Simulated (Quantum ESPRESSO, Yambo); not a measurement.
# A GW chain in Yambo: AgBr (Fm-3m), part 3 of 3

Aim: the G0W0 gap of AgBr (Fm-3m) on PBE with spin-orbit coupling, step by step.

Quantum ESPRESSO 7.5 and Yambo 5.3.0; PBE and many-body steps on it, plane waves. Known limits of the many-body steps: not at the basis limit; d shell near the gap, gap tends to lie low; coarse k mesh.

So far. Step 3 (Bands along the symmetry lines): The gap is 0.588 eV, as in the run before at this level. Step 4 (Empty states on the mesh, 4×4×4 mesh, 272 bands): On this mesh the gap is 0.588 eV.

The database entry behind the starting cell differs from later determinations by our own check (about 0.6 % short of the room-temperature cell), so it need not match the best structure at ambient conditions.

### 6. Screening and self-energy, 4×4×4 mesh, 272 bands, screening to 142.9 eV

Now the one-shot GW correction: screening in the RPA, then the self-energy of the levels asked for.

This step: G0W0 on PBE with spin-orbit coupling, plane waves, norm-conserving pseudopotentials.

Input file gw4.in:

```
HF_and_locXC
gw0
dyson
ppa
em1d
rim_cut
RandQpts= 1000000
RandGvec= 1 RL
EXXRLvcs= 74 Ry
VXCRLvcs= 296 Ry
Chimod= "HARTREE"
% BndsRnXp
 1 | 272 |
%
NGsBlkXp= 10.5 Ry
% LongDrXp
 1 | 1 | 1 |
%
% GbndRnge
 1 | 272 |
%
DysSolver= "n"
ExtendOut
PPAPntXp= 27.21138 eV
% QPkrange
 3 | 3 | 23 | 30 |
 1 | 1 | 23 | 30 |
%
```

Run with:

```bash
$ OMP_NUM_THREADS=1 mpirun -n 4 yambo -F gw4.in -J gw4 -C gw4 > gw4.log
```

Output:

```text
 Yambo, version 5.3.0

 [02] CORE Variables Setup
 =========================

  [... cell, symmetries and grids as in the set-up ...]

  [02.05] Energies & Occupations
  ==============================

  [X] === General ===
  [X] Electronic Temperature                        :  0.000000  0.000000 [eV K]
  [X] Bosonic    Temperature                        :  0.000000  0.000000 [eV K]
  [X] Finite Temperature mode                       : no
  [X] El. density                                   :  0.54983E+24 [cm-3]
  [X] Fermi Level                                   :  8.337097 [eV]

  [X] === Gaps and Widths ===
  [X] Conduction Band Min                           :  0.587549 [eV]
  [X] Valence Band Max                              :  0.000000 [eV]
  [X] Filled Bands                                  :  26
  [X] Empty Bands                                   :   27  272
  [X] Direct Gap                                    :  2.425749 [eV]
  [X] Direct Gap localized at k                     :  1
  [X] Indirect Gap                                  :  0.587549 [eV]
  [X] Indirect Gap between kpts                     :  3  1
  [X] Last valence band width                       :  2.180754 [eV]
  [X] 1st conduction band width                     :  4.307942 [eV]

 [03] Transferred momenta grid and indexing
 ==========================================

 IBZ Q-points                                      :   8
 BZ  Q-points                                      :   64

 K/Q-points units:
 rlu = crystal or reduced units; cc = cartesian coordinates; iku = interal k-units

 Q [1]          [rlu]:  0.000000  0.000000  0.000000
 Q [2]          [rlu]:  0.11377E-17  0.11377E-17  0.25000
 Q [3]          [rlu]: -0.22755E-17 -0.22755E-17 -0.50000
 Q [4]          [rlu]: -0.11010E-17  0.25000      0.25000
 Q [5]          [rlu]:  0.15016E-16  0.25000      0.50000
 Q [6]          [rlu]: -0.22755E-17  0.25000     -0.25000
 Q [7]          [rlu]:  0.22019E-17 -0.50000     -0.50000
 Q [8]          [rlu]:  0.250000 -0.500000 -0.250000

 [04] Coloumb potential Random Integration (RIM)
 ===============================================

  [04.01] RIM initialization
  ==========================

  * Diagonal components only detected *

  8 x (sBL volume)        :  0.097165 [a.u.]
  sBZ random points       :  1000000
  Points outside the sBZ  :   7968281
  RL volume               :  0.777319 [a.u.]
  Integrated volume       :  0.780413 [a.u.]

  [04.02] RIM integrals
  =====================

  Gamma point sphere radius             :  0.083391 [a.u.]
  Points outside the sphere             :   800476
  [Int_sBZ(q=0) 1/q^2]*(Vol_sBZ)^(-1/3) =:  7.776341
                                 should be <:  7.795600

  Summary of Coulomb integrals for non-metallic bands |Q|[au] RIM/Bare

  Q [1] 0.100000E-4 0.997530 * Q [2] 0.250811 1.068455
  Q [4] 0.289612 1.066792 * Q [6] 0.409573 1.029758
  Q [5] 0.480267 1.022667 * Q [3] 0.501623 1.020719
  Q [7] 0.579224 1.017590 * Q [8] 0.647592 1.014588

 [05] Dipoles
 ============

  [05.01] Setup: observables and procedures
  =========================================

  [WARNING] [x,Vnl] slows the Dipoles computation. To neglect it rename the ns.kb_pp file

 [06] Dynamic Dielectric Matrix (PPA)
 ====================================

 [WR./gw4//ndb.pp]---------------------------------------------------------------
  Brillouin Zone Q/K grids (IBZ/BZ)                :    8   64    8   64
  RL vectors                                       :   4279 [WF]
  Coulomb cutoff potential                         : none
  Electronic Temperature                           :  0.000000 [K]
  Bosonic    Temperature                           :  0.000000 [K]
  PPA    diel. fun.  energies                      : Perdew, Burke & Ernzerhof(X)+Perdew, Burke & Ernzerhof(C)
  wavefunctions                                    : Perdew, Burke & Ernzerhof(X)+Perdew, Burke & Ernzerhof(C)
  Global Gauge                                     : length
  X matrix size                                    :  181
  X band range                                     :    1  272
  X e/h energy range                               : -1.000000 -1.000000 [eV]
  X Time ordering                                  : R
  X Hxc Kernel                                     : HARTREE
  X Drude frequency                                :  0.000000  0.000000
  X poles                                          :  100.0000 [o/o]
  RL vectors in the sum                            :   4279
  [r,Vnl] included                                 : yes
  Field direction                                  :  0.577350E-5  0.577350E-5  0.577350E-5
  BZ energy Double Grid                            : no
  BZ energy DbGd points                            : 0
  BZ Q point size factor                           : -1.000000
  X Optical Averaged directions                    : none

 [07] Local Exchange-Correlation + Non-Local Fock
 ================================================

 [VXC] Plane waves :  27317
 [EXS] Plane waves :   3527

 QP @ state[ 1 ] K range:  1  1
 QP @ state[ 1 ] b range:  23  30
 QP @ state[ 2 ] K range:  3  3
 QP @ state[ 2 ] b range:  23  30

 [xc] Functional : Perdew, Burke & Ernzerhof(X)+Perdew, Burke & Ernzerhof(C)
 [xc] LIBXC used to calculate xc functional
  PP Number of Atomic Species                      :  2
  NLCC RL compoments                               :  27317
  PP Number of Atomic Species                      :  2
  NLCC RL compoments                               :  27317

 [xc] E_xc :  -16.63511 [Ha]
      E_xc :  -33.27021 [Ry]

  Local XC kind (lXC) : Perdew, Burke & Ernzerhof(X)+Perdew, Burke & Ernzerhof(C)
  Non-Local XC kind (nlXC) : Hartree-Fock

  Corrections @ K [1] :  [eV]
 <23|nlXC|23> = -16.52041 -0.11742E-16 <23|lXC|23> = -13.18535 -0.107977E-8
 <24|nlXC|24> = -16.52025 -0.31798E-17 <24|lXC|24> = -13.18535 -0.48968E-09
 <25|nlXC|25> = -16.52028 -0.18593E-16 <25|lXC|25> = -13.18535  0.25284E-09
 <26|nlXC|26> = -16.52043  0.41217E-17 <26|lXC|26> = -13.18535 -0.18439E-09
 <27|nlXC|27> = -6.582160 -0.12816E-18 <27|lXC|27> = -10.60825 -0.60733E-09
 <28|nlXC|28> = -6.582160  0.23160E-17 <28|lXC|28> = -10.60825 -0.188076E-8
 <29|nlXC|29> = -6.540874 -0.38769E-18 <29|lXC|29> = -11.39519 -0.27999E-09
 <30|nlXC|30> = -6.540975 -0.76214E-18 <30|lXC|30> = -11.39519  0.75782E-09

  Corrections @ K [3] :  [eV]
 <23|nlXC|23> = -24.50602  0.20007E-17 <23|lXC|23> = -20.17370  0.841446E-8
 <24|nlXC|24> = -24.50602 -0.52594E-17 <24|lXC|24> = -20.17370 -0.638300E-8
 <25|nlXC|25> = -23.61546 -0.15668E-16 <25|lXC|25> = -19.54136 -0.723507E-8
 <26|nlXC|26> = -23.61546 -0.19590E-16 <26|lXC|26> = -19.54136  0.905745E-8
 <27|nlXC|27> = -4.824212  0.55889E-19 <27|lXC|27> = -8.818167 -0.190180E-8
 <28|nlXC|28> = -4.824213 -0.15094E-17 <28|lXC|28> = -8.818167 -0.88204E-09
 <29|nlXC|29> = -7.308436  0.99761E-19 <29|lXC|29> = -13.32996 -0.61853E-09
 <30|nlXC|30> = -7.308436 -0.12365E-18 <30|lXC|30> = -13.32996 -0.23505E-09

 [08] Dyson equation: Newton solver
 ==================================

  [08.01] G0W0 (W PPA)
  ====================

  [  GW  ] Bands range     :    1  272
  [GW/PPA] G damping       :  0.100000 [eV]

  QP @ state[ 1 ] K range:  1  1
  QP @ state[ 1 ] b range:  23  30
  QP @ state[ 2 ] K range:  3  3
  QP @ state[ 2 ] b range:  23  30

   Sc/G bands                                       :    1  272
   Sc/G damping                                     :  0.100000 ev
   Sc bands terminator                              : no
   Sx RL components                                 :   3527

   QP @ state[ 1 ] K range                          :  1  1
   QP @ state[ 1 ] b range                          :  23  30
   QP @ state[ 2 ] K range                          :  3  3
   QP @ state[ 2 ] b range                          :  23  30
   GF energies kind                                 : Perdew, Burke & Ernzerhof(X)+Perdew, Burke & Ernzerhof(C)
   GF WF`s kind                                     : Perdew, Burke & Ernzerhof(X)+Perdew, Burke & Ernzerhof(C)
   Xs energies kind                                 : Perdew, Burke & Ernzerhof(X)+Perdew, Burke & Ernzerhof(C)
   Xs WF`s kind                                     : Perdew, Burke & Ernzerhof(X)+Perdew, Burke & Ernzerhof(C)

 [11] Game Over & Game summary
```

This step gave:

* G0W0 gap on the points computed: 1.534 eV
* starting gap on the mesh: 0.5875 eV
* k of the valence top: 0, 0, -0.5
* k of the conduction bottom: 0, 0, 0
* least direct G0W0 gap on the computed points: 3.565 eV
* Z at the valence top: 0.8008
* Z at the conduction bottom: 0.8270

The gap on the mesh goes from 0.59 eV to 1.53 eV, a correction of +0.95 eV.

Limits: finite bands, cutoff and mesh; d shell near the gap, gap tends to lie low; coarse k mesh. v1 is the top filled band, c1 the lowest empty one. The levels before and after the correction (eV, zero at the valence-band top of each column):

```
           conduction bottom  valence top
Kohn-Sham               0.59         0.00
     G0W0               1.53         0.00
```

```
                      level  energy (eV)
Kohn-Sham           Γ v3-v1       -1.838
Kohn-Sham           Γ c1-c2        0.588
Kohn-Sham              Γ c3        9.812
Kohn-Sham     (0 0 -0.5) v3       -0.145
Kohn-Sham  (0 0 -0.5) v2-v1        0.000
Kohn-Sham  (0 0 -0.5) c1-c2        3.643
Kohn-Sham     (0 0 -0.5) c3        6.513
     G0W0           Γ v3-v1       -2.032
     G0W0           Γ c1-c2        1.534
     G0W0              Γ c3       10.924
     G0W0     (0 0 -0.5) v3       -0.149
     G0W0  (0 0 -0.5) v2-v1        0.000
     G0W0  (0 0 -0.5) c1-c2        4.430
     G0W0     (0 0 -0.5) c3        7.960
```

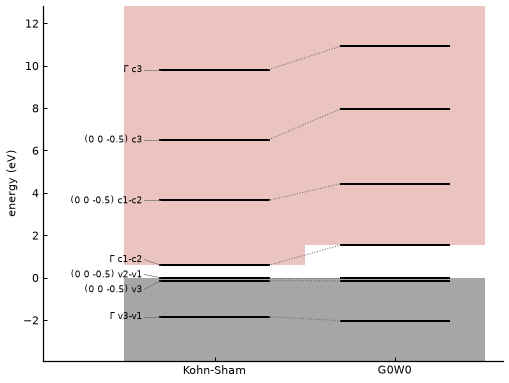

Levels before and after the correction. Shaded: valence and conduction bands.

### 7. Where the time went

Times are wall times on the hardware named with each run, good to a factor of about two.

```
                          step     time  memory (GiB)
                  ground state     20 s          0.46
bands along the symmetry lines     22 s          0.33
      empty states on the mesh     53 s          0.86
```

### 8. Outcome

```
PBE gap              : 0.59 eV, indirect
G0W0 gap on the mesh : 1.53 eV
GW settings          : 4×4×4 mesh, 272 bands, screening to 142.9 eV, Godby-Needs plasmon pole
known limits         : not at the basis limit; d shell near the gap, gap tends to lie low; coarse k mesh
```

**Reading.** G0W0 moves the gap on the mesh from 0.59 eV to 1.53 eV (+0.95 eV), with Z of 0.80 and 0.83 at the edges. Only 2 of the mesh's irreducible points were corrected, so a valley elsewhere could overtake. The dearest step here is «screening and self-energy». Bands and cutoff are finite, so the gap is not at the basis limit. The miss can reach some tenths of an eV and take either sign; the mesh is an error of its own. In the G0W0 run levels were corrected at 2 k points alone, so a gap called «on the mesh» is the least over those, and an edge elsewhere would be missed. The 4×4×4 mesh is coarse for this cell, which bears on the long-range parts of exchange and screening. A d shell, filled or nearly so, lies near the gap. One-shot GW converges very slowly in bands there, not always from below, and on a semilocal start the gap tends to come out low; starts rich in exact exchange can overshoot instead.

[Paths, hosts, dates, memory and timing lines, banners, echoed tables and standing remarks are left out of the program output.]

[Logs are printed without paths, hosts, clocks, repeated set-up lines and the standing remarks that a program may print on its own settings, such as how far it seeks lower states.]

[Runs of the session that timed out or met a known fault of the program may be left out.]

[Hosts, paths, dates, database ids (printed as entryN), source tags and the programs' standing remarks are cut or masked in the printed files.]
